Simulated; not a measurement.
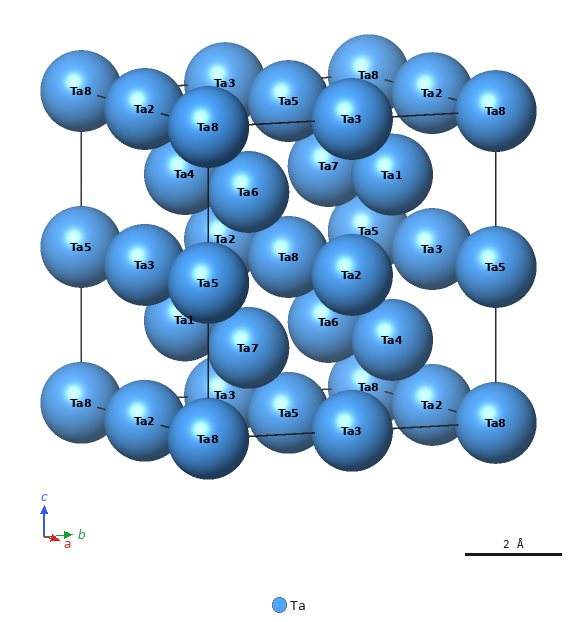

**Figure 1.** The structure as given in the input (spheres-only view of the cell 2 times as large as that of the calculation, set on its symmetry axes, seen slightly off an axis; atoms are numbered from 1 in the order of the input). An atom can appear more than once, as a periodic image.

**Run report: Ta, single-point calculation**

The run: single-point calculation of Ta (8 atoms in the cell). Method and program: DFT r2SCAN, scalar-relativistic, plane waves, PAW, no spin polarisation.

The structure derives from an entry of the Crystallography Open Database. It belongs to a series of runs on one base structure; here: atom 1 (Ta) moved -0.200 A towards its neighbour atom 4 (Ta) at 3.305 A. Figures and captions count atoms from 1; the log counts them from 0 in places.

## Input
```yaml
crystal:
  lattice:
    - [-3.3045733232, -3.3045733232, 3.3045733232]
    - [-3.3045733232, 3.3045733232, -3.3045733232]
    - [3.3045733232, -3.3045733232, -3.3045733232]
  atoms:
    - { symbol: Ta, position: [0.5302610928, 0.5302610928, 0.5] }
    - { symbol: Ta, position: [0.0, 0.5, 0.5] }
    - { symbol: Ta, position: [0.5, 0.0, 0.5] }
    - { symbol: Ta, position: [0.0, 0.0, 0.5] }
    - { symbol: Ta, position: [0.5, 0.5, 0.0] }
    - { symbol: Ta, position: [0.0, 0.5, 0.0] }
    - { symbol: Ta, position: [0.5, 0.0, 0.0] }
    - { symbol: Ta, position: [0.0, 0.0, 0.0] }
basis:
  ecutwfc: 500
kpoints:
  mp_grid: { grid: [14, 14, 14] }
hamiltonian:
  xc: r2scan
scf:
  occupations: { method: gaussian, width: 0.15 }
output:
  forces: true
  stress: true
  eigenvalues: true
```

Hardware: 1 thread of Intel Xeon (Sapphire Rapids), 16 GiB of memory available, shared host.

Run as:
```bash
dft run input.yaml --threads 1 --pin off --max-ram 2560MiB --backend cpu --events-out ev --progress --plain --runs-dir out
```

## The program's output
```
Engine: dft, x86_64-unknown-linux-gnu
Pseudopotentials: kind: paw
Pseudopotential: Ta, paw, valence charge 13, recommended cutoff 500 eV (meta_gga), Ta.paw
Functional definition: r2SCAN
  parameter k0 = 0.174
  parameter k1 = 0.065
  parameter a1 = 4.9479
  exchange = r2scan_x(k0 = k0, k1 = k1, a1 = a1)
  correlation = r2scan_c
Crystal: 8 atoms, lattice volume = 144.346 Å³
Basis set: ecut = 500 eV, 3589 PW (Γ), exchange–correlation on 180×180×180 points (64 copies of the dense FFT grid, shifted against one another)
Bands: 63, of which v1, the nominal top of the filled ones, is band 52 counted from 1 (51 counted from 0)
Symmetry: 8 space group operations
Space group: I4mm (ITA 107), of the structure as read, at distance tolerance 5.2e-5 Å
k-points: 244 of 2744 (time reversal used)
Non-local potential: Ta, projectors of the file, l = 0: 3, l = 1: 2, l = 2: 2, l = 3: 1
PAW form: soft (Blöchl's): semilocal exchange-correlation on the pseudo side does not see the compensation charge
PAW frozen core: Ta, regenerated for the run's functional (the file was generated under x = pbe(κ = 0.804, μ = 0.2195149727645171), c = pbe(β = 0.06672455060314922))
PAW one-centre angular grid: Ta, 590 points (default); XC on 160 Gauss nodes
Initial density: superposition of atomic densities (neutral atoms: chi_scale 0, normalization atom), corrected by the library's trained network
Initial wavefunctions: pseudopotential atomic-orbital guess
Functional: x = r2scan, c = r2scan; τ floored in thin density (d = 2e-4 eV/Å³)
SCF iter   1: F=—  HF=-79554.250609 eV  |F-HF|=—  |Δ(HF+E_count)|=         —  Δρ=6.27e-3  dr2=2.15e-2  dr2_τ=1.26e-1  ethr=1.77e-3  ⟨swp⟩=5.2  Hψ=60373  notcnv=0  defer=11
preconditioner: auto → Kerker (q_TF=auto, 2.583 Å⁻¹)  [metal: Δε(μ)=0.002 eV  Ē_g=4.443 eV  σ=0.150 eV  W_gap=0.01  n_scr=42 (ndim 8)  ℏωp=19.5 eV  f_vac=0.000  D(μ)=9.78/eV (n_scr^D=86)]
SCF iter   2: F=—  HF=-79554.389152 eV  |F-HF|=—  |Δ(HF+E_count)|=   1.39e-1  Δρ=4.08e-3  dr2=8.36e-3  dr2_τ=2.31e-3  ethr=2.06e-5  ⟨swp⟩=2.0  Hψ=28790  notcnv=0  defer=11
SCF iter   3: F=—  HF=-79554.396943 eV  |F-HF|=—  |Δ(HF+E_count)|=   7.79e-3  Δρ=6.77e-4  dr2=9.88e-4  dr2_τ=2.71e-4  ethr=8.04e-6  ⟨swp⟩=3.0  Hψ=29802  notcnv=0  defer=11
SCF iter   4: F=—  HF=-79554.397045 eV  |F-HF|=—  |Δ(HF+E_count)|=   1.02e-4  Δρ=2.61e-4  dr2=1.12e-4  dr2_τ=1.87e-5  ethr=9.50e-7  ⟨swp⟩=2.0  Hψ=19350  notcnv=0  defer=11
SCF iter   5: F=—  HF=-79554.397045 eV  |F-HF|=—  |Δ(HF+E_count)|=   4.44e-7  Δρ=8.72e-5  dr2=1.07e-5  dr2_τ=1.21e-6  ethr=1.08e-7  ⟨swp⟩=2.0  Hψ=19544  notcnv=0  defer=11
SCF iter   6: F=—  HF=-79554.397203 eV  |F-HF|=—  |Δ(HF+E_count)|=   1.58e-4  Δρ=3.22e-5  dr2=1.33e-6  dr2_τ=2.63e-7  ethr=1.03e-8  ⟨swp⟩=2.0  Hψ=19333  notcnv=0  defer=11
SCF iter   7: F=-79554.397203 eV  HF=-79554.397203 eV  |F-HF|=2.72e-8  |Δ(HF+E_count)|=   2.43e-7  Δρ=1.07e-5  dr2=8.81e-8  dr2_τ=1.20e-8  ethr=9.62e-11  ⟨swp⟩=9.6  Hψ=70344  notcnv=0
SCF 1 converged in 7 iterations: F = -79554.397203 eV  dr2 = 8.81e-8
  greatest PAW one-centre occupation: 0.998 electrons in one spin orbital (limit 2), on the Ta atom at site 0 (counted from 0), in its partial waves of l = 0
```

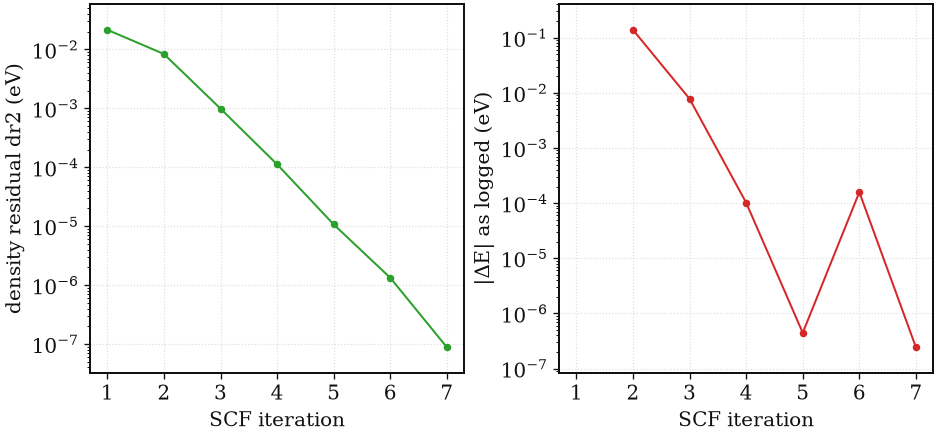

**Figure 2.** Convergence of the self-consistent field: density residual dr2 and size of the energy change against the SCF iteration. The residual falls at every step.

```
SCF converged after 7 iterations
Free energy (F): -79554.397203 eV
Harris-Foulkes:  -79554.397203 eV  (|F-HF|=2.72e-8)
Internal energy: -79554.287615 eV  (E = F + TS)
E sigma→0 (E₀):  -79554.342409 eV
Entropy (-TS):   -0.109588 eV (-13.699 meV/atom)
Fermi energy:    18.467957 eV
--- Per-component energies (eV) ---
  E_band       = -935.964537
  E_kinetic    = 2936.441376
  E_local      = -4408.867972  (includes V_loc(G=0)·N_el)
  E_nonlocal   = 120.348744
  E_hartree    = 1533.607190
  E_xc         = -1635.452685
  E_vxc        = -1776.791313  (∫ρ·V_xc dr)
  E_paw        = -67384.215425  (= ΣΔE_a)
  E_vpaw       = -964.114472  (= ΣTr[D̂ρ^β])
  E_aug_tail   = 0.000684  (compensation charges beyond the density's cutoff)
  E_vtau       = 89.802948  (kinetic-family band-sum trace: ∫τ·v_τ [+ j·A + Jᵃ·Aᵃ] dr)
  E_ewald      = -10710.099286
  E_core_change = -6.050242  (= ΣΔE_core)
  E_smearing   = -0.109588  (= −TS)
  E_closure    = 0.000000  (closes the sum)
  Σ components = -79554.397203   (vs F -79554.397203, Δ=0.00e0)
--- Forces (eV/Å), atoms counted from 1 ---
  atom   1  Ta     2.06575366    -0.00000000    -0.00000000
  atom   2  Ta    -0.44181079    -0.18208801     0.18208801
  atom   3  Ta    -0.44181079     0.18208801    -0.18208801
  atom   4  Ta     0.26758937     0.00000000     0.00000000
  atom   5  Ta    -0.44181079     0.18208801     0.18208801
  atom   6  Ta    -0.28304667    -0.00000000    -0.00000000
  atom   7  Ta    -0.28304667     0.00000000     0.00000000
  atom   8  Ta    -0.44181079    -0.18208801    -0.18208801
  max |Σ_I F_I| component: 6.53e-6 eV/Å
--- Stress (GPa, compression-positive) ---
        0.594304       0.000000       0.000000
        0.000000       1.006874       0.000000
        0.000000       0.000000       1.006874
  P = ⅓ Tr σ = 0.8694 GPa (8.694 kbar)
--- Band table (eV; the first three rows and the last of 244) ---
  k-point 0: bands = ["-50.4621", "-50.3389", "-50.3376", "-50.3376", "-50.3375", "-50.3252", "-50.3099", "-50.2347", "-16.9973", "-16.9804", "-16.9804", "-16.9522", "-16.9522", "-16.9389", "-16.5874", "-16.5874", "-16.5692", "-16.1423", "-16.1225", "-16.1140", "-16.1140", "-16.1123", "-16.1058", "-15.7575", "-15.7341", "-15.7341", "-15.7259", "-15.7201", "-15.7201", "-15.7165", "-15.7160", "-15.7160", "10.1655", "13.8980", "13.9077", "13.9077", "13.9206", "13.9245", "13.9286", "14.4910", "14.5396", "16.8446", "16.8446", "16.8636", "16.8939", "16.9417", "16.9417", "19.2293", "19.2647", "19.2647", "19.8973", "19.9113", "19.9113", "19.9163", "19.9645", "19.9645", "22.4257", "22.5844", "22.6481", "22.6583", "22.6583", "22.6789", "22.7429"]
  k-point 1: bands = ["-50.4606", "-50.3411", "-50.3380", "-50.3376", "-50.3359", "-50.3247", "-50.3099", "-50.2359", "-16.9901", "-16.9751", "-16.9675", "-16.9449", "-16.9415", "-16.9303", "-16.5923", "-16.5778", "-16.5640", "-16.1523", "-16.1250", "-16.1184", "-16.1141", "-16.1109", "-16.1051", "-15.7643", "-15.7433", "-15.7395", "-15.7316", "-15.7308", "-15.7280", "-15.7236", "-15.7207", "-15.7163", "10.2250", "13.9072", "13.9371", "13.9486", "13.9564", "13.9772", "13.9825", "14.5333", "14.5745", "16.8480", "16.8595", "16.8866", "16.9085", "16.9649", "17.0039", "19.2175", "19.2177", "19.3107", "19.7312", "19.7692", "19.7838", "19.7856", "19.8765", "19.8769", "22.3201", "22.5228", "22.6019", "22.6389", "22.6586", "22.6615", "22.6894"]
  k-point 2: bands = ["-50.4560", "-50.3441", "-50.3408", "-50.3376", "-50.3338", "-50.3222", "-50.3099", "-50.2393", "-16.9680", "-16.9599", "-16.9336", "-16.9229", "-16.9073", "-16.9053", "-16.6067", "-16.5497", "-16.5485", "-16.1770", "-16.1388", "-16.1295", "-16.1222", "-16.1087", "-16.0953", "-15.7847", "-15.7820", "-15.7662", "-15.7569", "-15.7498", "-15.7434", "-15.7416", "-15.7220", "-15.7166", "10.4011", "13.8915", "14.0455", "14.0597", "14.0936", "14.1218", "14.1397", "14.6594", "14.6762", "16.8678", "16.9003", "16.9468", "16.9488", "17.0339", "17.1815", "19.0714", "19.1726", "19.3201", "19.3488", "19.4123", "19.4639", "19.4937", "19.6101", "19.6846", "21.9326", "22.3701", "22.5139", "22.5571", "22.6017", "22.6326", "22.6548"]
  k-point 243: bands = ["-50.3730", "-50.3480", "-50.3464", "-50.3464", "-50.3288", "-50.3187", "-50.3183", "-50.3058", "-16.5324", "-16.5093", "-16.5093", "-16.3963", "-16.3852", "-16.3626", "-16.3626", "-16.3539", "-16.3510", "-16.3176", "-16.2884", "-16.2884", "-16.2016", "-16.2016", "-16.1639", "-16.1459", "-16.1459", "-16.1379", "-16.1341", "-16.1341", "-16.1150", "-16.1077", "-16.0191", "-16.0191", "14.4392", "14.5111", "14.5205", "14.5205", "14.5219", "14.6034", "16.9357", "16.9357", "17.1105", "17.1116", "17.1441", "17.1441", "17.2343", "17.4456", "17.5584", "17.5807", "17.5807", "17.8384", "19.5231", "19.5231", "19.6001", "19.7681", "19.7737", "19.7737", "19.7826", "19.7953", "19.7953", "19.7959", "20.1282", "20.1282", "21.4458"]
```

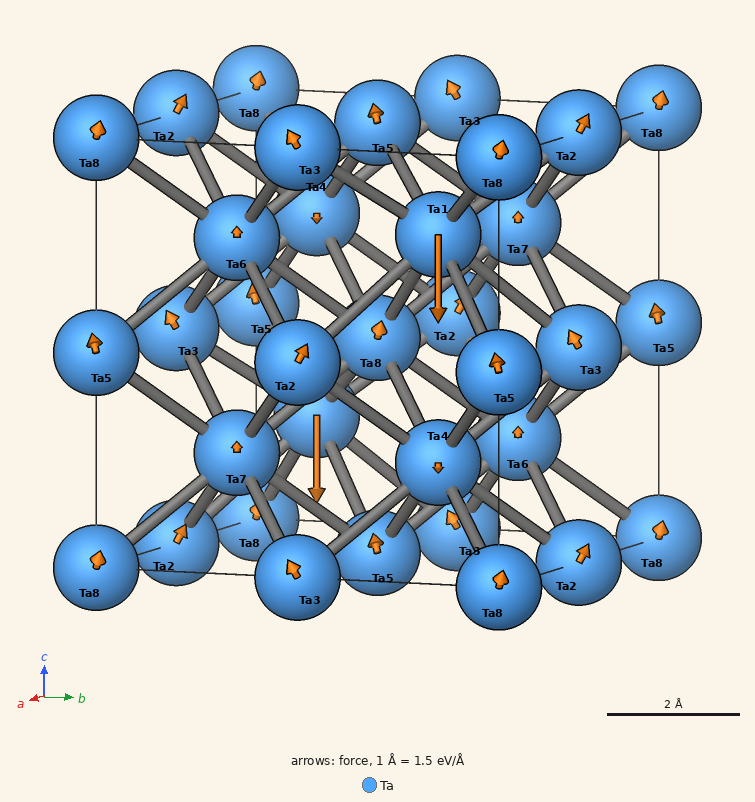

**Figure 3.** Forces on the atoms as orange arrows (ball-and-stick view of the cell 2 times as large as that of the calculation, set on its symmetry axes, seen slightly off an axis; atoms are numbered from 1 in the order of the input). The largest act on Ta1 (2.07 eV/Å). The geometry is not a stationary point of this energy.

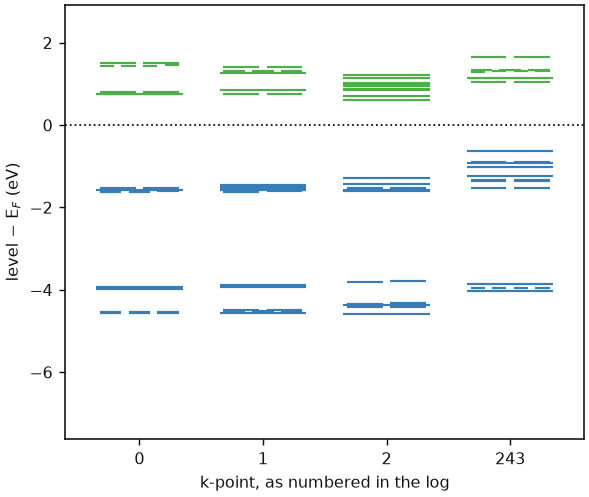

**Figure 4.** Kohn–Sham levels near the Fermi level (dotted) at the few k-points that the log prints; levels within 0.02 eV of each other stand side by side. The system is metallic on the full mesh.

## Results in brief

- outcome: converged
- space group (tolerance 0.01 Å): I4mm (107)
- electrons treated: 104
- free energy: −79554.3972 eV
- Fermi energy: 18.468 eV
- gap on the k-point mesh: none (metallic)
- pressure: 0.87 GPa
- largest force (length of the vector): 2.066 eV/Å
- wall time: 3.2 min
- peak memory: 2.1 GiB

## Notes

Spin–orbit coupling is left out, which matters for Ta.
